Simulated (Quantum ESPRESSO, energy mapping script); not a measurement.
# CuF2 monolayer: exchange couplings from total energies

Wanted: the magnetic order of CuF2 monolayer, its couplings and an estimate of its ordering temperature, by LDA+U (1.5 eV), QE, GBRV.

Main program and level: Quantum ESPRESSO 7.5; LDA with U = 1.5 eV on Cu d, ortho-atomic projectors; plane waves, U on orthogonalised atomic orbitals unless named otherwise, collinear spin, no spin–orbit coupling.

**1. The structure**

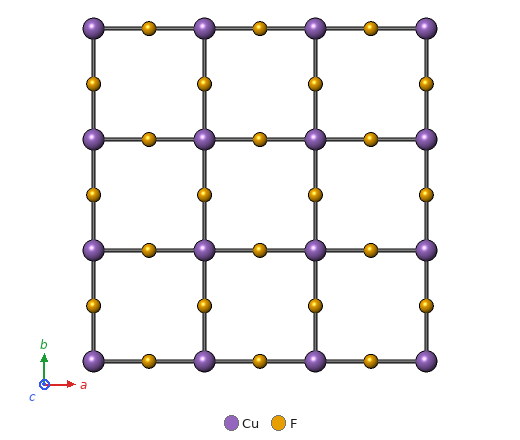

The starting structure, seen from above (copper purple, fluorine orange). 3×3×1 cells are drawn. Some periodic images of atoms are drawn too.

The cell holds 3 atoms: 1 Cu and 2 F. Cell: a = 3.733 Å, b = 3.733 Å, c = 15.000 Å, α = 90.0°, β = 90.0°, γ = 90.0°. It derives from CuF2. one layer cut from the bulk crystal, unrelaxed, 15 A of vacuum. Vacuum lies along c.

The cell comes from a database of computed structures, and need not be the one that the compound takes in experiment.

The U corrects the self-interaction that lets semilocal functionals spread d and f electrons too far. Its value here is typed, not computed. These runs use Quantum ESPRESSO.

**2. Run 1 (parallel; cell A, 6 atoms)**

Each cell gets its own parallel run on the same mesh, so that most of the mesh error cancels in the differences.

The potential files are GBRV's for LDA; pw.x takes the functional from them.

The input, pw.in:

```
&control
  calculation = 'scf'
  prefix = 'pw'
  outdir = './tmp/'
  pseudo_dir = './pseudo/'
  verbosity = 'low'
/
&system
  ibrav = 0
  nat = 6
  ntyp = 2
  ecutwfc = 45
  ecutrho = 360
  nbnd = 47
  occupations = 'smearing'
  smearing = 'fd'
  degauss = 0.00367493
  nspin = 2
  starting_magnetization(1) = 0.0526
/
&electrons
  conv_thr = 1.5e-08
  electron_maxstep = 120
  mixing_beta = 0.3
  mixing_mode = 'plain'
/
ATOMIC_SPECIES
  Cu 63.5460 Cu.upf
  F 18.9984 F.upf
CELL_PARAMETERS angstrom
  3.73279800 0.00000000 0.00000000
  0.00000000 7.46559600 0.00000000
  0.00000000 0.00000000 15.00000000
ATOMIC_POSITIONS crystal
  Cu 0.00000000 0.00000000 0.50000000
  Cu 0.00000000 0.50000000 0.50000000
  F 0.50000000 0.00000000 0.50000000
  F 0.50000000 0.50000000 0.50000000
  F 0.00000000 0.25000000 0.50000000
  F 0.00000000 0.75000000 0.50000000
K_POINTS automatic
  7 4 1 0 0 0
HUBBARD {ortho-atomic}
U Cu-3d 1.5
```

On the command line:

```
OMP_NUM_THREADS=1 mpirun -n 4 pw.x -nk 4 -in pw.in > pw.out
```

Log:

```text
Program PWSCF v.7.5 starts
[...]
unit-cell volume          =    2820.8944 (a.u.)^3
     number of atoms/cell      =            6
[...]
number of electrons       =        66.00
     number of Kohn-Sham states=           47
     kinetic-energy cutoff     =      45.0000  Ry
     charge density cutoff     =     360.0000  Ry
     scf convergence threshold =      1.5E-08
[...]
Exchange-correlation=  SLA  PZ   NOGX NOGC
[...]
Hubbard projectors: ortho-atomic
     Hubbard parameters of DFT+U (Dudarev formulation) in eV:
[...]
atomic species   magnetization
[...]
8 Sym. Ops., with inversion, found
[...]
number of k points=    12  Fermi-Dirac smearing, width (Ry)=  0.0037
[...]
Number of occupied Hubbard levels =   16.0000
     Atomic wfc used for Hubbard projectors are orthogonalized
[...]
iteration #  1     ecut=    45.00 Ry     beta= 0.30
[...]
Number of occupied Hubbard levels =   17.8318
[...]
total energy              =   -1000.94718587 Ry
     estimated scf accuracy    <       0.99858401 Ry
     total magnetization       =     1.16 Bohr mag/cell
     absolute magnetization    =     1.35 Bohr mag/cell
     iteration #  2     ecut=    45.00 Ry     beta= 0.30
[...]
total energy              =   -1001.17201047 Ry
     estimated scf accuracy    <       0.14261372 Ry
     total magnetization       =     0.86 Bohr mag/cell
     absolute magnetization    =     0.92 Bohr mag/cell
     iteration #  3     ecut=    45.00 Ry     beta= 0.30
[...]
total energy              =   -1001.17866704 Ry
     estimated scf accuracy    <       0.03880028 Ry
     total magnetization       =     0.92 Bohr mag/cell
     absolute magnetization    =     0.96 Bohr mag/cell
     iteration #  4     ecut=    45.00 Ry     beta= 0.30
[...]
total energy              =   -1001.17843201 Ry
     estimated scf accuracy    <       0.01464117 Ry
     total magnetization       =     0.89 Bohr mag/cell
     absolute magnetization    =     0.93 Bohr mag/cell
     iteration #  5     ecut=    45.00 Ry     beta= 0.30
[...]
total energy              =   -1001.17596382 Ry
     estimated scf accuracy    <       0.10021310 Ry
     total magnetization       =     0.83 Bohr mag/cell
     absolute magnetization    =     0.86 Bohr mag/cell
     iteration #  6     ecut=    45.00 Ry     beta= 0.30
[...]
total energy              =   -1001.18098170 Ry
     estimated scf accuracy    <       0.00057000 Ry
     total magnetization       =     0.84 Bohr mag/cell
     absolute magnetization    =     0.87 Bohr mag/cell
     iteration #  7     ecut=    45.00 Ry     beta= 0.30
[...]
total energy              =   -1001.18114219 Ry
     estimated scf accuracy    <       0.00044096 Ry
     total magnetization       =     0.83 Bohr mag/cell
     absolute magnetization    =     0.86 Bohr mag/cell
     iteration #  8     ecut=    45.00 Ry     beta= 0.30
[...]
total energy              =   -1001.18120872 Ry
     estimated scf accuracy    <       0.00006500 Ry
     total magnetization       =     0.81 Bohr mag/cell
     absolute magnetization    =     0.83 Bohr mag/cell
     iteration #  9     ecut=    45.00 Ry     beta= 0.30
[...]
total energy              =   -1001.18122642 Ry
     estimated scf accuracy    <       0.00004420 Ry
     total magnetization       =     0.80 Bohr mag/cell
     absolute magnetization    =     0.82 Bohr mag/cell
     iteration # 10     ecut=    45.00 Ry     beta= 0.30
[...]
total energy              =   -1001.18121629 Ry
     estimated scf accuracy    <       0.00003762 Ry
     total magnetization       =     0.78 Bohr mag/cell
     absolute magnetization    =     0.80 Bohr mag/cell
[...]
total energy              =   -1001.18127568 Ry
[...]
iteration # 28     ecut=    45.00 Ry     beta= 0.30
[...]
total energy              =   -1001.18133418 Ry
     estimated scf accuracy    <       0.00000448 Ry
     total magnetization       =     0.55 Bohr mag/cell
     absolute magnetization    =     0.56 Bohr mag/cell
     iteration # 29     ecut=    45.00 Ry     beta= 0.30
[...]
total energy              =   -1001.18135020 Ry
     estimated scf accuracy    <       0.00000014 Ry
     total magnetization       =     0.57 Bohr mag/cell
     absolute magnetization    =     0.58 Bohr mag/cell
     iteration # 30     ecut=    45.00 Ry     beta= 0.30
[...]
total energy              =   -1001.18135026 Ry
     estimated scf accuracy    <       0.00000017 Ry
[...]
Number of occupied Hubbard levels =   18.4633
 ------ SPIN UP ------------
          k = 0.0000 0.0000 0.0000 ( 14385 PWs)   bands (ev):
  -115.7387-115.7167 -73.8407 -73.8371 -73.8177 -73.8115 -73.0513 -73.0362
   -26.9697 -26.6029 -26.4243 -26.2336 -11.5916  -9.9161  -9.9140  -9.6016
    -8.8603  -8.8602  -8.4938  -7.9264  -7.8354  -7.4856  -7.3779  -7.1742
    -7.1726  -7.0824  -7.0753  -7.0646  -6.7970  -6.7625  -6.6907  -5.9434
    -5.7751  -5.3015  -0.7896   1.1773   1.6614   1.9935   2.5317   3.1158
     3.3538   3.4206   4.1365   4.3634   4.5529   5.3381   6.0523
          k = 0.0000 0.1250 0.0000 ( 14414 PWs)   bands (ev):
  -115.7387-115.7167 -73.8407 -73.8371 -73.8177 -73.8115 -73.0513 -73.0362
   -26.9305 -26.6895 -26.3640 -26.2475 -11.3932 -10.2285  -9.8860  -9.6762
    -8.8051  -8.7025  -8.5406  -7.9092  -7.8749  -7.7829  -7.6319  -7.4074
    -7.0819  -7.0651  -6.7892  -6.7858  -6.7628  -6.7211  -6.2899  -6.0517
    -5.9071  -5.4156  -0.5105   1.2649   1.3022   1.8349   2.1818   3.1862
     3.2490   3.5329   4.1467   4.2213   5.2657   5.2818   5.9901
          k = 0.0000-0.2500 0.0000 ( 14430 PWs)   bands (ev):
  -115.7387-115.7167 -73.8407 -73.8371 -73.8177 -73.8115 -73.0513 -73.0362
   -26.8259 -26.8247 -26.2914 -26.2903 -10.8672 -10.8612  -9.8006  -9.7978
    -8.6710  -8.6678  -8.3418  -8.3331  -7.8332  -7.8323  -7.6364  -7.6358
[...]
3.6361   3.6366   4.0340   4.0351   5.7976   5.7979   6.0976
          k = 0.1429 0.0000 0.0000 ( 14379 PWs)   bands (ev):
  -115.7387-115.7167 -73.8408 -73.8371 -73.8178 -73.8115 -73.0513 -73.0362
[...]
3.5870   3.6200   4.3345   4.5830   4.7672   5.5068   6.1355
          k = 0.1429 0.1250 0.0000 ( 14403 PWs)   bands (ev):
  -115.7387-115.7167 -73.8408 -73.8371 -73.8178 -73.8115 -73.0513 -73.0362
[...]
3.4201   3.7634   4.2922   4.4277   5.4481   5.4909   6.2162
          k = 0.1429-0.2500 0.0000 ( 14408 PWs)   bands (ev):
  -115.7387-115.7167 -73.8408 -73.8371 -73.8178 -73.8115 -73.0513 -73.0362
[...]
3.7980   3.7985   4.2571   4.2583   5.9839   5.9842   6.1372
          k = 0.2857 0.0000 0.0000 ( 14387 PWs)   bands (ev):
  -115.7387-115.7167 -73.8411 -73.8371 -73.8181 -73.8115 -73.0513 -73.0362
[...]
4.2029   4.2068   4.9258   5.2382   5.4077   5.5425   5.8710
          k = 0.2857 0.1250 0.0000 ( 14389 PWs)   bands (ev):
  -115.7387-115.7167 -73.8411 -73.8371 -73.8181 -73.8115 -73.0513 -73.0362
[...]
4.0651   4.3722   4.7154   5.0273   5.6964   5.9351   5.9809
          k = 0.2857-0.2500 0.0000 ( 14406 PWs)   bands (ev):
  -115.7387-115.7167 -73.8412 -73.8371 -73.8182 -73.8115 -73.0513 -73.0362
[...]
4.2511   4.2517   4.8496   4.8509   6.0464   6.1230   6.1243
          k = 0.4286 0.0000 0.0000 ( 14343 PWs)   bands (ev):
  -115.7387-115.7167 -73.8414 -73.8371 -73.8184 -73.8115 -73.0513 -73.0361
[...]
4.2046   5.1031   5.1796   5.2114   5.7214   5.7240   5.8872
          k = 0.4286 0.1250 0.0000 ( 14347 PWs)   bands (ev):
[...]
k = 0.4286-0.2500 0.0000 ( 14326 PWs)   bands (ev):
[...]
------ SPIN DOWN ----------
          k = 0.0000 0.0000 0.0000 ( 14385 PWs)   bands (ev):
[...]
k = 0.0000 0.1250 0.0000 ( 14414 PWs)   bands (ev):
[...]
k = 0.0000-0.2500 0.0000 ( 14430 PWs)   bands (ev):
[...]
k = 0.1429 0.0000 0.0000 ( 14379 PWs)   bands (ev):
[...]
k = 0.1429 0.1250 0.0000 ( 14403 PWs)   bands (ev):
[...]
k = 0.1429-0.2500 0.0000 ( 14408 PWs)   bands (ev):
[...]
k = 0.2857 0.0000 0.0000 ( 14387 PWs)   bands (ev):
[...]
k = 0.2857 0.1250 0.0000 ( 14389 PWs)   bands (ev):
  -115.3966-115.3942 -73.4470 -73.4422 -73.4402 -73.4368 -72.8629 -72.8610
[...]
4.0698   4.3884   4.7197   5.0436   5.7068   5.9421   5.9835
          k = 0.2857-0.2500 0.0000 ( 14406 PWs)   bands (ev):
  -115.3966-115.3942 -73.4470 -73.4422 -73.4402 -73.4369 -72.8629 -72.8610
[...]
4.2555   4.2562   4.8672   4.8677   6.0520   6.0526   6.1346
          k = 0.4286 0.0000 0.0000 ( 14343 PWs)   bands (ev):
  -115.3966-115.3942 -73.4473 -73.4425 -73.4402 -73.4368 -72.8629 -72.8610
[...]
4.2087   5.1122   5.1820   5.2159   5.7292   5.7411   5.8886
          k = 0.4286 0.1250 0.0000 ( 14347 PWs)   bands (ev):
  -115.3966-115.3942 -73.4473 -73.4425 -73.4402 -73.4368 -72.8629 -72.8610
[...]
-4.4244  -3.0734   1.8924   2.4653   2.7533   3.1383   3.7000   4.1272
     4.3343   4.9661   5.3241   5.3315   5.3593   5.3831   5.8888
          k = 0.4286-0.2500 0.0000 ( 14326 PWs)   bands (ev):
  -115.3966-115.3942 -73.4473 -73.4425 -73.4402 -73.4368 -72.8629 -72.8610
   -26.4885 -26.4879 -26.3452 -26.3434 -11.4952 -11.4927 -10.4694 -10.4640
    -9.5189  -9.5187  -8.7372  -8.7366  -8.4144  -8.4140  -6.8702  -6.8696
    -6.3191  -6.3184  -6.1312  -6.1306  -5.8158  -5.8149  -5.6563  -5.6556
    -3.6952  -3.6808   2.3635   2.3640   2.6102   2.6121   4.1879   4.1882
     4.5949   4.5953   4.7107   4.7112   5.7793   5.7798   5.8782
     the Fermi energy is    -4.7506 ev
!    total energy              =   -1001.18135048 Ry
     estimated scf accuracy    <       0.00000001 Ry
     smearing contrib. (-TS)   =      -0.00141622 Ry
     internal energy E=F+TS    =   -1001.17993426 Ry
     The total energy is F=E-TS. E is the sum of the following terms:
     one-electron contribution =   -2936.05084910 Ry
     hartree contribution      =    1472.96221785 Ry
     xc contribution           =    -112.67333290 Ry
     ewald contribution        =     574.52304787 Ry
     Hubbard energy            =       0.05898201 Ry
     total magnetization       =     0.58 Bohr mag/cell
     absolute magnetization    =     0.59 Bohr mag/cell
     convergence has been achieved in  32 iterations
=------------------------------------------------------------------------------=
   JOB DONE.
=------------------------------------------------------------------------------=
```

Run time: 3.3 min. Hardware: 4 MPI ranks of Arm Neoverse V2, shared host; peak memory 2.2 GiB; 13 min of CPU time.

Spin moment in the sphere by atom:

| atom | spin moment in the sphere (μB) |
| --- | --- |
| Cu1 | 0.219 |
| Cu2 | 0.236 |
| F3 | 0.023 |
| F4 | 0.025 |
| F5 | 0.024 |
| F6 | 0.024 |

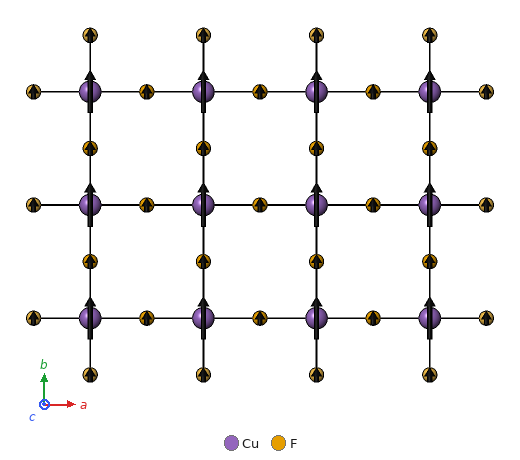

Spin moment in the sphere as arrows, the longest 0.236 μB. Up and down stand for the sign. Arrows give size and sign along the axis of quantisation, drawn up and down the page. Each arrow also spans its atom, so small moments look longer than they are. 3×1×1 cells are drawn. Some periodic images of atoms are drawn too.

The run ends ferromagnetic.

**3. Order 2: compensated +−, cell A of 6 atoms**

This order reverses 2 of the 4 neighbours at 3.73 Å, counted for an average magnetic atom.

pw.in: that of step 2 with these lines changed.

```diff
@@ -10,6 +10,6 @@
   nat = 6
-  ntyp = 2
+  ntyp = 3
   ecutwfc = 45
   ecutrho = 360
-  nbnd = 47
+  nbnd = 46
   occupations = 'smearing'
@@ -19,2 +19,3 @@
   starting_magnetization(1) = 0.0526
+  starting_magnetization(2) = -0.0526
 /
@@ -27,3 +28,4 @@
 ATOMIC_SPECIES
-  Cu 63.5460 Cu.upf
+  Cu1 63.5460 Cu.upf
+  Cu2 63.5460 Cu.upf
   F 18.9984 F.upf
@@ -34,4 +36,4 @@
 ATOMIC_POSITIONS crystal
-  Cu 0.00000000 0.00000000 0.50000000
-  Cu 0.00000000 0.50000000 0.50000000
+  Cu1 0.00000000 0.00000000 0.50000000
+  Cu2 0.00000000 0.50000000 0.50000000
   F 0.50000000 0.00000000 0.50000000
@@ -43,2 +45,3 @@
 HUBBARD {ortho-atomic}
-U Cu-3d 1.5
+U Cu1-3d 1.5
+U Cu2-3d 1.5
```

Log:

```text
[banner, memory and clock lines left out]
Program PWSCF v.7.5 starts
[...]
unit-cell volume          =    2820.8944 (a.u.)^3
     number of atoms/cell      =            6
[...]
number of electrons       =        66.00
     number of Kohn-Sham states=           46
     kinetic-energy cutoff     =      45.0000  Ry
     charge density cutoff     =     360.0000  Ry
     scf convergence threshold =      1.5E-08
[...]
Exchange-correlation=  SLA  PZ   NOGX NOGC
[...]
Hubbard projectors: ortho-atomic
     Hubbard parameters of DFT+U (Dudarev formulation) in eV:
[...]
atomic species   magnetization
[...]
8 Sym. Ops., with inversion, found
[...]
number of k points=    12  Fermi-Dirac smearing, width (Ry)=  0.0037
[...]
Number of occupied Hubbard levels =   16.0000
     Atomic wfc used for Hubbard projectors are orthogonalized
[...]
iteration #  1     ecut=    45.00 Ry     beta= 0.30
[...]
Number of occupied Hubbard levels =   17.8101
[...]
total energy              =   -1000.94883926 Ry
     estimated scf accuracy    <       1.00974963 Ry
     total magnetization       =     0.00 Bohr mag/cell
     absolute magnetization    =     1.61 Bohr mag/cell
     iteration #  2     ecut=    45.00 Ry     beta= 0.30
[...]
total energy              =   -1001.17331927 Ry
     estimated scf accuracy    <       0.12959640 Ry
     total magnetization       =     0.00 Bohr mag/cell
     absolute magnetization    =     1.17 Bohr mag/cell
     iteration #  3     ecut=    45.00 Ry     beta= 0.30
[...]
total energy              =   -1001.17931370 Ry
     estimated scf accuracy    <       0.03457876 Ry
     total magnetization       =    -0.00 Bohr mag/cell
     absolute magnetization    =     1.30 Bohr mag/cell
[...]
total energy              =   -1001.18067382 Ry
[...]
iteration # 18     ecut=    45.00 Ry     beta= 0.30
[...]
total energy              =   -1001.18067641 Ry
     estimated scf accuracy    <       0.00000002 Ry
     total magnetization       =    -0.00 Bohr mag/cell
     absolute magnetization    =     0.96 Bohr mag/cell
     iteration # 19     ecut=    45.00 Ry     beta= 0.30
[...]
Magnetic moment per site  (integrated on atomic sphere of radius R)
     atom   1 (R=0.206)  charge= 16.1819  magn=  0.3718
     atom   2 (R=0.206)  charge= 16.1818  magn= -0.3727
[...]
SPIN  1
     eigenvalues:
[...]
eigenvectors (columns):
[...]
occupation matrix ns (before diag.):
[...]
SPIN  2
     eigenvalues:
[...]
eigenvectors (columns):
[...]
occupation matrix ns (before diag.):
[...]
0.001  0.000  0.000  0.852 -0.000
       0.000  0.000  0.000 -0.000  0.994
     Number of occupied Hubbard levels =   18.4387
 ------ SPIN UP ------------
          k = 0.0000 0.0000 0.0000 ( 14385 PWs)   bands (ev):
  -115.9133-115.3613 -74.0599 -74.0069 -73.4074 -73.3798 -73.1661 -72.8664
   -26.9274 -26.5457 -26.3878 -26.1757 -11.5068  -9.8709  -9.8692  -9.5223
    -8.8389  -8.8354  -8.4626  -7.8835  -7.7907  -7.4339  -7.3390  -7.1919
    -7.1341  -7.1227  -7.0521  -6.9042  -6.8449  -6.6819  -6.4023  -5.8784
[...]
3.3562   3.4256   4.1385   4.3648   4.5546   5.3386
          k = 0.0000 0.1250 0.0000 ( 14414 PWs)   bands (ev):
  -115.9133-115.3613 -74.0599 -74.0069 -73.4074 -73.3798 -73.1661 -72.8664
[...]
3.2508   3.5357   4.1476   4.2292   5.2677   5.2857
          k = 0.0000-0.2500 0.0000 ( 14430 PWs)   bands (ev):
  -115.9133-115.3613 -74.0599 -74.0069 -73.4074 -73.3798 -73.1661 -72.8664
[...]
3.6375   3.6380   4.0315   4.0457   5.8031   5.8078
          k = 0.1429 0.0000 0.0000 ( 14379 PWs)   bands (ev):
[...]
k = 0.1429-0.2500 0.0000 ( 14408 PWs)   bands (ev):
[...]
k = 0.2857-0.2500 0.0000 ( 14406 PWs)   bands (ev):
[...]
------ SPIN DOWN ----------
[...]
k = 0.2857-0.2500 0.0000 ( 14406 PWs)   bands (ev):
[...]
k = 0.4286 0.0000 0.0000 ( 14343 PWs)   bands (ev):
[...]
k = 0.4286 0.1250 0.0000 ( 14347 PWs)   bands (ev):
  -115.9138-115.3621 -74.0605 -74.0082 -73.4082 -73.3815 -73.1663 -72.8669
[...]
4.3318   4.9603   5.3227   5.3314   5.3576   5.3807
          k = 0.4286-0.2500 0.0000 ( 14326 PWs)   bands (ev):
  -115.9138-115.3621 -74.0605 -74.0082 -73.4082 -73.3815 -73.1663 -72.8669
[...]
-6.6306  -6.3868  -6.3182  -6.1390  -6.0895  -5.8877  -5.7919  -5.6284
    -4.4210  -3.5484   2.3141   2.3650   2.5954   2.6033   4.1784   4.1885
     4.5926   4.5953   4.7085   4.7088   5.7787   5.7801
     the Fermi energy is    -4.8050 ev
!    total energy              =   -1001.18067653 Ry
     estimated scf accuracy    <          1.2E-09 Ry
     smearing contrib. (-TS)   =      -0.00129696 Ry
     internal energy E=F+TS    =   -1001.17937957 Ry
     The total energy is F=E-TS. E is the sum of the following terms:
     one-electron contribution =   -2935.90460970 Ry
     hartree contribution      =    1472.82525763 Ry
     xc contribution           =    -112.67778117 Ry
     ewald contribution        =     574.52304787 Ry
     Hubbard energy            =       0.05470580 Ry
     total magnetization       =    -0.00 Bohr mag/cell
     absolute magnetization    =     0.96 Bohr mag/cell
     convergence has been achieved in  19 iterations
```

It took 2.3 min on 4 MPI ranks; peak memory 2.2 GiB.

Spin moment in the sphere by atom:

| atom | spin moment in the sphere (μB) |
| --- | --- |
| Cu1 | 0.372 |
| Cu2 | -0.373 |
| F3 | 0.045 |
| F4 | -0.045 |
| F5 | 0.000 |
| F6 | 0.000 |

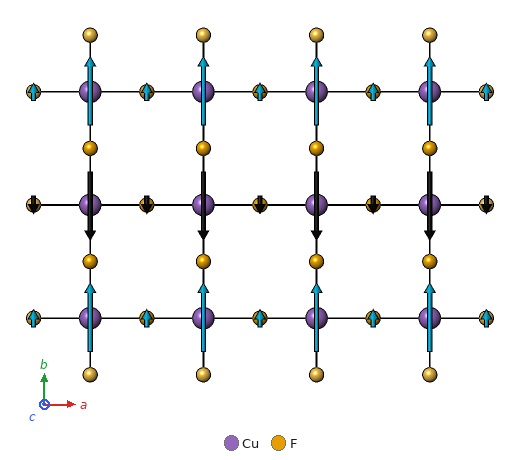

Spin moment in the sphere as arrows, the longest 0.373 μB. Up and down stand for the sign. Arrows give size and sign along the axis of quantisation, drawn up and down the page. Each arrow also spans its atom, so small moments look longer than they are. The two directions have two colours. 3×1×1 cells are drawn. Some periodic images of atoms are drawn too.

The run ends antiferromagnetic, 4.18 meV a magnetic atom above the parallel order of its cell (energies taken at zero occupation width, not the printed F).

(Continued in part 2 of 2.)

[Logs and program files are shortened in this print: banners, set-up blocks, solver, clock and traceback lines can be left out without a mark of their own.]

[Logs are printed without paths, hosts, clocks, repeated set-up lines and the standing remarks that a program may print on its own settings, such as how far it seeks lower states.]

[Hosts, paths, dates, database ids (printed as entryN), source tags and the programs' standing remarks are cut or masked in the printed files.]

[Where a cell is said to come from a database of computed structures, the database is the Materials Project.]
